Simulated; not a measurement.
**LiF (Griceite, Fm-3m) under uniaxial strain along [110]**

Aim: how do the optical modes of LiF (Griceite, Fm-3m) shift and split under this strain?

Calculated with an electronic-structure code; DFT PBE, scalar-relativistic, plane waves, PAW; PAW set soft_1.

## (1) The structure

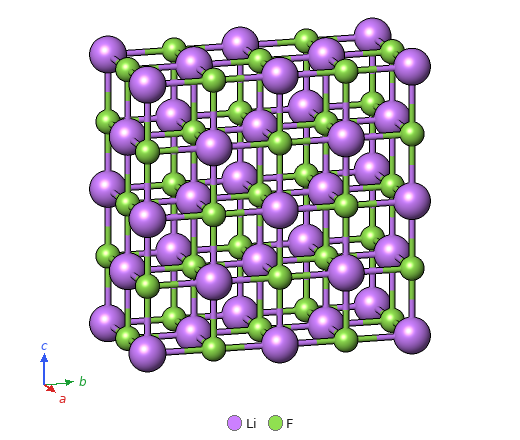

Start, viewed slightly off an axis; lithium purple, fluorine green. 1×2×2 cells are drawn. This picture shows the conventional cell, with its axes. Some periodic images of atoms are drawn too.

## (2) Bringing the structure to rest

Harmonic phonons are second derivatives at a point where the forces vanish, and they are wanted at zero stress, so atoms and cell are relaxed first.

The input, input.yaml:

```yaml
crystal:
  lattice:
    - [0.0, 2.014, 2.014]
    - [2.014, 0.0, 2.014]
    - [2.014, 2.014, 0.0]
  atoms:
    - { symbol: Li, position: [0.0, 0.0, 0.0] }
    - { symbol: F, position: [0.5, 0.5, 0.5] }
kpoints:
  mp_grid: { grid: [10, 10, 10] }
hamiltonian:
  xc: pbe
  pseudopotentials: { kind: paw, paw: { folder: soft_1 } }
scf:
  occupations: { method: gaussian, width: 0.02 }
output:
  forces: true
  stress: true
  eigenvalues: true
relax:
  adjacent_minimum: "off"
  f_tol: 0.005
  max_steps: 80
  cell: { stress_tol: 0.05 }
```

The run is started by

```sh
> dft run input.yaml --threads 4 --pin off --max-ram 10240MiB --backend cpu --events-out ev --progress --plain --runs-dir out
```

Numbers of over 12 decimals in the logs are rounded to 6 here.

Output:

```text
Engine: dft, x86_64-unknown-linux-gnu
Pseudopotentials: kind: paw
Pseudopotential: Li, paw, valence charge 3, recommended cutoff 420 eV (normal), soft_1/Li.paw
Pseudopotential: F, paw, valence charge 7, recommended cutoff 420 eV (normal), soft_1/F.paw
Functional definition: PBE
  parameter kappa = 0.804
  parameter beta = 0.066725
  exchange = pbe_x(kappa = kappa, mu = beta*pi^2/3)
  correlation = pbe_c(beta = beta)
Crystal: 2 atoms, lattice volume = 16.338 Å³
Basis set: ecut = 420 eV, 331 PW (Γ), exchange–correlation on 40×40×40 points (8 copies of the dense FFT grid, shifted against one another)
Bands: 9, of which v1, the nominal top of the filled ones, is band 5 counted from 1 (4 counted from 0)
Symmetry: 48 space group operations
Space group: Fm-3m (ITA 225), of the structure as read, at distance tolerance 2.5e-5 Å
k-points: 47 of 1000
Non-local potential: Li, projectors of the file, l = 0: 3, l = 1: 2, l = 2: 1
Non-local potential: F, projectors of the file, l = 0: 2, l = 1: 2, l = 2: 1
PAW form: soft (Blöchl's): semilocal exchange-correlation on the pseudo side does not see the compensation charge
PAW one-centre angular grid: Li, 110 points (default); XC on 96 Gauss nodes
PAW one-centre angular grid: F, 110 points (default); XC on 64 Gauss nodes
Initial density: superposition of atomic densities (chi_scale 0.1, normalization cell, long waves kept (reshape's long-wave potential 0.00 eV rms))
Initial wavefunctions: pseudopotential atomic-orbital guess
Functional: x = pbe(κ = 0.804, μ = 0.219515), c = pbe(β = 0.066725)
SCF iter   1: F=—  HF=-1016.038137 eV  |F-HF|=—  |Δ(HF+E_count)|=         —  Δρ=5.91e-2  dr2=2.99e-1  ethr=3.10e-3  ⟨swp⟩=5.4  Hψ=2604  notcnv=0
preconditioner: auto → none  [insulator: Δε(μ)=8.253 eV  Ē_g=21.871 eV  σ=0.020 eV  W_gap=1.00  n_scr=0 (ndim 8)  ℏωp=26.0 eV  f_vac=0.000  D(μ)=0.00/eV (n_scr^D=0)  ε∞_Penn≈2.4]
SCF iter   2: F=—  HF=-1016.138342 eV  |F-HF|=—  |Δ(HF+E_count)|=   1.00e-1  Δρ=3.12e-2  dr2=7.82e-2  ethr=2.99e-3  ⟨swp⟩=2.0  Hψ=987  notcnv=0
SCF iter   3: F=—  HF=-1016.177857 eV  |F-HF|=—  |Δ(HF+E_count)|=   3.95e-2  Δρ=1.76e-2  dr2=2.52e-2  ethr=7.82e-4  ⟨swp⟩=2.0  Hψ=798  notcnv=0
SCF iter   4: F=—  HF=-1016.173087 eV  |F-HF|=—  |Δ(HF+E_count)|=   4.77e-3  Δρ=1.24e-3  dr2=1.53e-4  ethr=2.52e-4  ⟨swp⟩=2.4  Hψ=741  notcnv=0
SCF iter   5: F=—  HF=-1016.173259 eV  |F-HF|=—  |Δ(HF+E_count)|=   1.72e-4  Δρ=8.03e-5  dr2=3.38e-7  ethr=1.53e-6  ⟨swp⟩=2.6  Hψ=808  notcnv=0
SCF iter   6: F=—  HF=-1016.173209 eV  |F-HF|=—  |Δ(HF+E_count)|=   4.99e-5  Δρ=1.31e-5  dr2=1.31e-8  ethr=1.00e-9  ⟨swp⟩=5.0  Hψ=2048  notcnv=0
SCF iter   7: F=-1016.173209 eV  HF=-1016.173209 eV  |F-HF|=7.92e-10  |Δ(HF+E_count)|=   1.88e-8  Δρ=2.34e-6  dr2=2.89e-10  ethr=1.31e-10  ⟨swp⟩=1.1  Hψ=1317  notcnv=0
SCF 1 converged in 7 iterations: F = -1016.173209 eV  dr2 = 2.89e-10
  greatest PAW one-centre occupation: 1.000 electrons in one spin orbital (limit 2), on the Li atom at site 0 (counted from 0), in its partial waves of l = 0
relax step   1: F+E_penalty+E_count = -1016.17320871 eV  Δ(F+E_penalty+E_count) = +0.000e0 eV  max|allowed force component| = 9.348e-29 eV/Å  Δτ_max = 0.0000 Å  P = +2.071 GPa  Ω = 16.338 Å³  (7 SCF iters, dr2 threshold 1.00e-7 eV, accepted)
Crystal: 2 atoms, lattice volume = 16.483 Å³
Initial density: handed on by an earlier stage of this run
Initial wavefunctions: those handed on with the density
iter 1 solved again at ethr=2.72e-7 eV; its pass at ethr=3.10e-3 eV (dr2=2.72e-5 eV) is discarded
SCF iter   1: F=—  HF=-1016.174463 eV  |F-HF|=—  |Δ(HF+E_count)|=         —  Δρ=6.10e-4  dr2=2.57e-5  ethr=2.72e-7  ⟨swp⟩=2.0  Hψ=3398  notcnv=0
preconditioner: auto → none  [insulator: Δε(μ)=9.020 eV  Ē_g=22.601 eV  σ=0.020 eV  W_gap=1.00  n_scr=0 (ndim 8)  ℏωp=25.9 eV  f_vac=0.000  D(μ)=0.00/eV (n_scr^D=0)  ε∞_Penn≈2.3]
SCF iter   2: F=—  HF=-1016.174405 eV  |F-HF|=—  |Δ(HF+E_count)|=   5.79e-5  Δρ=1.87e-4  dr2=3.66e-6  ethr=2.57e-7  ⟨swp⟩=2.0  Hψ=564  notcnv=0
SCF iter   3: F=—  HF=-1016.174405 eV  |F-HF|=—  |Δ(HF+E_count)|=   5.92e-7  Δρ=1.15e-4  dr2=9.86e-7  ethr=3.66e-8  ⟨swp⟩=2.0  Hψ=545  notcnv=0
SCF iter   4: F=-1016.174405 eV  HF=-1016.174405 eV  |F-HF|=1.65e-8  |Δ(HF+E_count)|=   9.69e-8  Δρ=1.09e-5  dr2=9.31e-9  ethr=2.00e-9  ⟨swp⟩=2.1  Hψ=1400  notcnv=0
SCF 2 converged in 4 iterations: F = -1016.174405 eV  dr2 = 9.31e-9
relax step   2: F+E_penalty+E_count = -1016.17440491 eV  Δ(F+E_penalty+E_count) = -1.196e-3 eV  max|allowed force component| = 4.266e-29 eV/Å  Δτ_max = 0.0000 Å  P = +1.369 GPa  Ω = 16.483 Å³  energy of the carried Pulay correction = -3.494e-4 eV  (4 SCF iters, dr2 threshold 2.00e-7 eV, accepted)
Crystal: 2 atoms, lattice volume = 16.771 Å³
iter 1 solved again at ethr=1.01e-6 eV; its pass at ethr=3.10e-3 eV (dr2=1.01e-4 eV) is discarded
SCF iter   1: F=—  HF=-1016.175043 eV  |F-HF|=—  |Δ(HF+E_count)|=         —  Δρ=1.19e-3  dr2=9.78e-5  ethr=1.01e-6  ⟨swp⟩=2.0  Hψ=3403  notcnv=0
preconditioner: auto → none  [insulator: Δε(μ)=8.872 eV  Ē_g=22.417 eV  σ=0.020 eV  W_gap=1.00  n_scr=0 (ndim 8)  ℏωp=25.6 eV  f_vac=0.000  D(μ)=0.00/eV (n_scr^D=0)  ε∞_Penn≈2.3]
SCF iter   2: F=—  HF=-1016.174966 eV  |F-HF|=—  |Δ(HF+E_count)|=   7.72e-5  Δρ=3.71e-4  dr2=1.44e-5  ethr=9.78e-7  ⟨swp⟩=2.0  Hψ=564  notcnv=0
SCF iter   3: F=—  HF=-1016.174964 eV  |F-HF|=—  |Δ(HF+E_count)|=   1.98e-6  Δρ=2.28e-4  dr2=3.93e-6  ethr=1.44e-7  ⟨swp⟩=2.0  Hψ=542  notcnv=0
SCF iter   4: F=-1016.174965 eV  HF=-1016.174965 eV  |F-HF|=6.81e-8  |Δ(HF+E_count)|=   4.50e-7  Δρ=2.16e-5  dr2=3.83e-8  ethr=2.00e-9  ⟨swp⟩=2.3  Hψ=1546  notcnv=0
SCF 3 converged in 4 iterations: F = -1016.174965 eV  dr2 = 3.83e-8
relax step   3: F+E_penalty+E_count = -1016.17496462 eV  Δ(F+E_penalty+E_count) = -5.597e-4 eV  max|allowed force component| = 7.424e-30 eV/Å  Δτ_max = 0.0000 Å  P = +0.035 GPa  Ω = 16.771 Å³  energy of the carried Pulay correction = -1.040e-3 eV  (4 SCF iters, dr2 threshold 2.00e-7 eV, accepted)
[...]
relax step   4: F+E_penalty+E_count = -1016.17610424 eV  Δ(F+E_penalty+E_count) = -1.140e-3 eV  max|allowed force component| = 1.218e-29 eV/Å  Δτ_max = 0.0000 Å  P = +0.198 GPa  Ω = 16.771 Å³  stress off target by 1.98e-1 GPa  SCF on the basis re-selected at this cell (its energy is not comparable with the rows above)  (5 SCF iters)
[...]
relax step   5: F+E_penalty+E_count = -1016.17602572 eV  Δ(F+E_penalty+E_count) = +7.852e-5 eV  max|allowed force component| = 1.003e-29 eV/Å  Δτ_max = 0.0000 Å  P = +0.019 GPa  Ω = 16.815 Å³  energy of the carried Pulay correction = -1.075e-4 eV  (3 SCF iters, dr2 threshold 9.77e-8 eV, accepted)
iter 1 solved again at ethr=4.89e-6 eV; its pass at ethr=3.10e-3 eV (dr2=4.89e-4 eV) is discarded
SCF iter   1: F=—  HF=-1016.176264 eV  |F-HF|=—  |Δ(HF+E_count)|=         —  Δρ=2.90e-5  dr2=5.95e-8  ethr=4.89e-6  ⟨swp⟩=1.9  Hψ=3471  notcnv=0
eigensolver tolerance schedule: the retry pair's looser diagonalisation over-reported the residual by 8211.84 of it (diagonalisation noise at an unbounded share of the residual, at the tolerance the schedule requests for it); recorded, not acted on — ethr = c·dr2/N_el stays at c = 1.0e-1
preconditioner: auto → none  [insulator: Δε(μ)=8.844 eV  Ē_g=22.384 eV  σ=0.020 eV  W_gap=1.00  n_scr=0 (ndim 8)  ℏωp=25.6 eV  f_vac=0.000  D(μ)=0.00/eV (n_scr^D=0)  ε∞_Penn≈2.3]
SCF iter   2: F=—  HF=-1016.176213 eV  |F-HF|=—  |Δ(HF+E_count)|=   5.16e-5  Δρ=1.57e-5  dr2=1.46e-8  ethr=5.95e-10  ⟨swp⟩=2.0  Hψ=658  notcnv=0
SCF iter   3: F=—  HF=-1016.176213 eV  |F-HF|=—  |Δ(HF+E_count)|=   2.25e-8  Δρ=4.18e-6  dr2=1.64e-9  ethr=1.46e-10  ⟨swp⟩=2.6  Hψ=661  notcnv=0
SCF iter   4: F=—  HF=-1016.176213 eV  |F-HF|=—  |Δ(HF+E_count)|=  2.24e-10  Δρ=1.34e-6  dr2=1.46e-10  ethr=1.64e-11  ⟨swp⟩=2.0  Hψ=596  notcnv=0
SCF iter   5: F=-1016.176213 eV  HF=-1016.176213 eV  |F-HF|=3.09e-11  |Δ(HF+E_count)|=  6.03e-12  Δρ=4.17e-7  dr2=5.75e-12  ethr=1.00e-12  ⟨swp⟩=5.0  Hψ=1413  notcnv=0
SCF 6 converged in 5 iterations: F = -1016.176213 eV  dr2 = 5.75e-12
relax step   6: F+E_penalty+E_count = -1016.17621259 eV  Δ(F+E_penalty+E_count) = -1.869e-4 eV  max|allowed force component| = 9.606e-30 eV/Å  Δτ_max = 0.0000 Å  P = +0.024 GPa  Ω = 16.815 Å³  stress off target by 2.37e-2 GPa  SCF on the basis re-selected at this cell (its energy is not comparable with the rows above)  (5 SCF iters)
basis re-selected at this cell: Δ(F+E_penalty+E_count) = -1.869e-4 eV, ΔP = +0.005 GPa vs the last step (what re-selecting the basis moved, of the pressure what is left beyond the Pulay correction that the steps carried, after the strain that the cell walked since its last selection, with what the two solves' SCF thresholds leave and, on support functions, any second-order correction that the steps lacked; it is no m [...]
SCF converged after 5 iterations
Free energy (F): -1016.176213 eV
Harris-Foulkes:  -1016.176213 eV  (|F-HF|=3.09e-11)
Internal energy: -1016.176213 eV  (E = F + TS)
E sigma→0 (E₀):  -1016.176213 eV
Fermi energy:    5.157552 eV
--- Per-component energies (eV) ---
  E_band       = -120.087394
  E_kinetic    = 215.875993
  E_local      = -661.830206  (includes V_loc(G=0)·N_el)
  E_nonlocal   = 67.633997
  E_hartree    = 230.366419
  E_xc         = -87.136963
  E_vxc        = -111.834319  (∫ρ·V_xc dr)
  E_paw        = -229.266344  (= ΣΔE_a)
  E_vpaw       = -90.666716  (= ΣTr[D̂ρ^β])
  E_aug_tail   = 0.001049  (compensation charges beyond the density's cutoff)
  E_ewald      = -551.820158
  E_smearing   = -0.000000  (= −TS)
  E_closure    = -0.000000  (closes the sum)
  Σ components = -1016.176213   (vs F -1016.176213, Δ=0.00e0)
--- Forces (eV/Å), atoms counted from 1 ---
  atom   1  Li    -0.00000000    -0.00000000    -0.00000000
  atom   2  F      0.00000000     0.00000000    -0.00000000
  max |Σ_I F_I| component: 1.87e-29 eV/Å
--- Stress (GPa, compression-positive) ---
        0.023700      -0.000000      -0.000000
       -0.000000       0.023700      -0.000000
       -0.000000       0.000000       0.023700
  P = ⅓ Tr σ = 0.0237 GPa (0.237 kbar)
--- Band table (eV; the first three rows and the last of 47) ---
  k-point 0: bands = ["-40.2235", "-19.1515", "0.7355", "0.7355", "0.7355", "9.5796", "24.3175", "24.3175", "24.3175"]
  k-point 1: bands = ["-40.2186", "-19.1147", "0.4565", "0.7138", "0.7138", "9.8731", "21.7485", "23.1273", "23.1273"]
  k-point 2: bands = ["-40.2057", "-19.0163", "-0.2101", "0.6584", "0.6584", "10.5353", "19.3108", "21.6760", "21.6760"]
  k-point 46: bands = ["-40.1578", "-18.5192", "-1.5358", "-0.9458", "-0.0491", "15.4387", "15.7888", "17.9046", "19.7192"]
--- Relaxed structure (4 steps of the walk, 4 accepted, 2 SCFs on fresh bases) ---
  F+E_penalty+E_count = -1016.17621259 eV   max|allowed force component| = 9.606e-30 eV/Å   (the final SCF, on the basis selected at the relaxed cell)
  cell:  # Å, volume = 16.8145 Å³
    - [0, 2.033378, 2.033378]
    - [2.033378, 0, 2.033378]
    - [2.033378, 2.033378, 0]
  atoms:
    - { symbol: Li, position: [0, 0, 0] }
    - { symbol: F, position: [0.5, 0.5, 0.5] }
```

The job ended after 2.3 s (4 threads of Intel Xeon at 2.70GHz, shared host; peak memory 0.3 GiB; 6 s of CPU time).

The steps of the relaxation:

```csv
step,energy less that of the first step (eV),largest force component (eV/Å),pressure (GPa),volume (Å³)
1,0.0000,0.0000,2.07,16.34
2,-0.0012,0.0000,1.37,16.48
3,-0.0018,0.0000,0.04,16.77
4*,-0.0029,0.0000,0.20,16.77
5,-0.0028,0.0000,0.02,16.81
6*,-0.0030,0.0000,0.02,16.81
```

Relaxation steps marked * repeat the geometry before them on a plane-wave basis chosen anew for their cell, so energy and pressure can jump there.

Forces are held to the 48 operations that the run works with; a distortion that breaks them can't arise in this run.

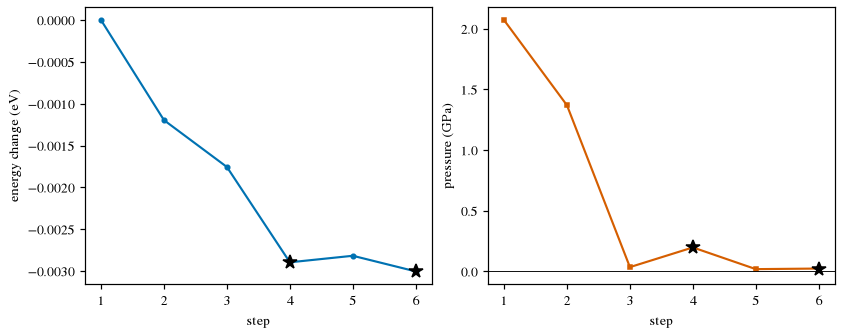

Energy and pressure along the relaxation. Stars mark steps on a basis chosen anew.

```csv
"conventional cell, symmetrised",before,after,change
a (Å),4.028,4.067,+1.0 %
b (Å),4.028,4.067,+1.0 %
c (Å),4.028,4.067,+1.0 %
volume (Å³/atom),8.17,8.41,+2.9 %
```

Final coordinates:

```cif
data_structure
_symmetry_space_group_name_H-M 'P 1'
_symmetry_Int_Tables_number 1
_cell_length_a 2.8756
_cell_length_b 2.8756
_cell_length_c 2.8756
_cell_angle_alpha 60.000
_cell_angle_beta 60.000
_cell_angle_gamma 60.000
_cell_volume 16.81
loop_
_atom_site_label
_atom_site_type_symbol
_atom_site_fract_x
_atom_site_fract_y
_atom_site_fract_z
_atom_site_occupancy
Li1 Li 0.00000 0.00000 0.00000 1
F2 F 0.50000 0.50000 0.50000 1
```

This step gave:

- pressure: 0.02370 GPa
- gap on the k-mesh: 8.844 eV
- volume per atom: 8.407 Å³

In this step the volume went from 8.17 to 8.41 Å³/atom.

## (3) Tight relaxation

Phonons need small forces and stress, so the relaxation is finished with tight tolerances on 12×12×12 k points.

The input, input.yaml:

```yaml
crystal:
  lattice:
    - [0.0, 2.0333783958, 2.0333783958]
    - [2.0333783958, 0.0, 2.0333783958]
    - [2.0333783958, 2.0333783958, 0.0]
  atoms:
    - { symbol: Li, position: [0.0, 0.0, 0.0] }
    - { symbol: F, position: [0.5, 0.5, 0.5] }
kpoints:
  mp_grid: { grid: [12, 12, 12] }
hamiltonian:
  xc: pbe
  pseudopotentials: { kind: paw, paw: { folder: soft_1 } }
scf:
  occupations: { method: fixed }
output:
  forces: true
  stress: true
  eigenvalues: true
  write_density: true
  write_potential: true
  elf: true
  volumetric_format: npy
relax:
  adjacent_minimum: "off"
  f_tol: 0.001
  max_steps: 60
  cell: { stress_tol: 0.01 }
```

Output:

```text
[...]
Crystal: 2 atoms, lattice volume = 16.815 Å³
Basis set: ecut = 420 eV, 331 PW (Γ), exchange–correlation on 40×40×40 points (8 copies of the dense FFT grid, shifted against one another)
Bands: 9, of which v1, the nominal top of the filled ones, is band 5 counted from 1 (4 counted from 0)
Symmetry: 48 space group operations
[...]
k-points: 72 of 1728
[...]
P = ⅓ Tr σ = 0.0025 GPa (0.025 kbar)
--- Band table (eV; the first three rows and the last of 72) ---
[...]
--- Relaxed structure (3 steps of the walk, 3 accepted, 1 SCFs on fresh bases) ---
[...]
cell:  # Å, volume = 16.8202 Å³
    - [0, 2.033609, 2.033609]
    - [2.033609, 0, 2.033609]
    - [2.033609, 2.033609, 0]
  atoms:
    - { symbol: Li, position: [0, 0, 0] }
    - { symbol: F, position: [0.500000, 0.500000, 0.500000] }
[key lines of the parts left out:]
SCF converged after 6 iterations
Free energy (F): -1016.176277 eV
Fermi energy:    0.733192 eV
```

Run time: 1.7 s. Hardware: 4 threads; peak memory 0.32 GiB.

Little changed from the start: no atom moved by 0.005 Å and no cell edge by 0.1 %.

Numbers from this step:

| Item | Value |
| --- | --- |
| pressure | 0.002529 GPa |
| gap on the k-mesh | 8.841 eV |
| volume per atom | 8.410 Å³ |

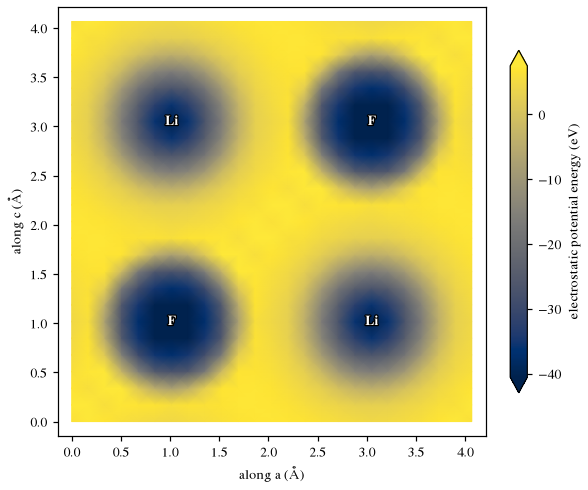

Electrostatic potential energy in the ac plane of the conventional cell at fractional y = 0.000, with atoms of Li and F within 0.2 Å of it. With pseudopotentials it is smooth inside the atoms' cores, unlike the true potential. The map starts off the cell's origin, so that atoms lie inside it.

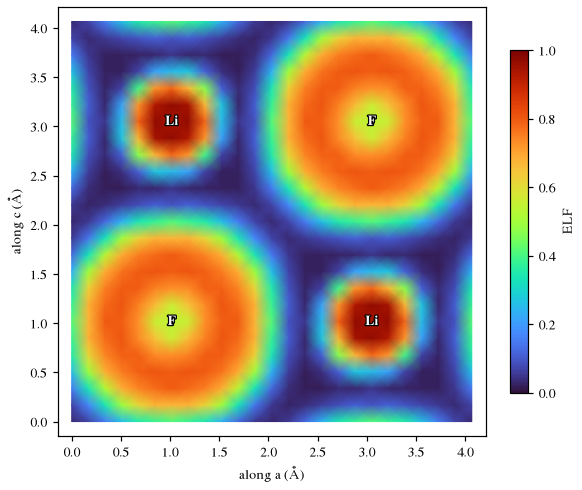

ELF in the ac plane of the conventional cell at fractional y = 0.000, with atoms of Li and F within 0.2 Å of it. It is the smooth field of the valence electrons, not physical close to the nuclei. The map starts off the cell's origin, so that atoms lie inside it.

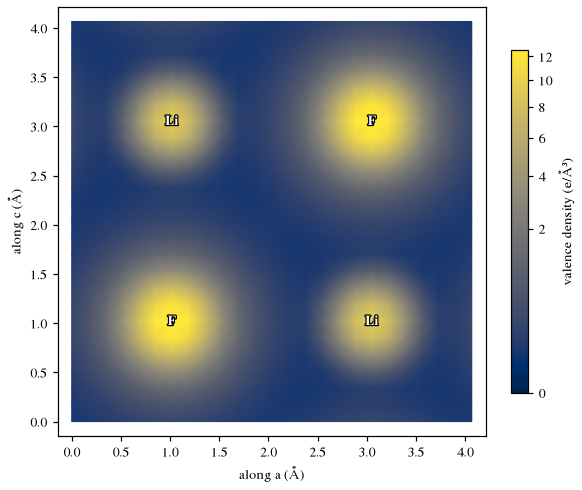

Valence density in the ac plane of the conventional cell at fractional y = 0.000, with atoms of Li and F within 0.2 Å of it. It is the smooth field of the valence electrons, not physical close to the nuclei. The map starts off the cell's origin, so that atoms lie inside it. The colour scale is stretched toward low values.

The forces vanish by symmetry and the pressure is 0.003 GPa, within the tolerances set. The cell now holds 8.41 Å³/atom.

(Continued in part 2 of 3.)

[Logs are printed without paths, hosts, clocks, repeated set-up lines and the standing remarks that a program may print on its own settings, such as how far it seeks lower states.]

[Hosts, paths, dates, database ids (printed as entryN), source tags and the programs' standing remarks are cut or masked in the printed files.]
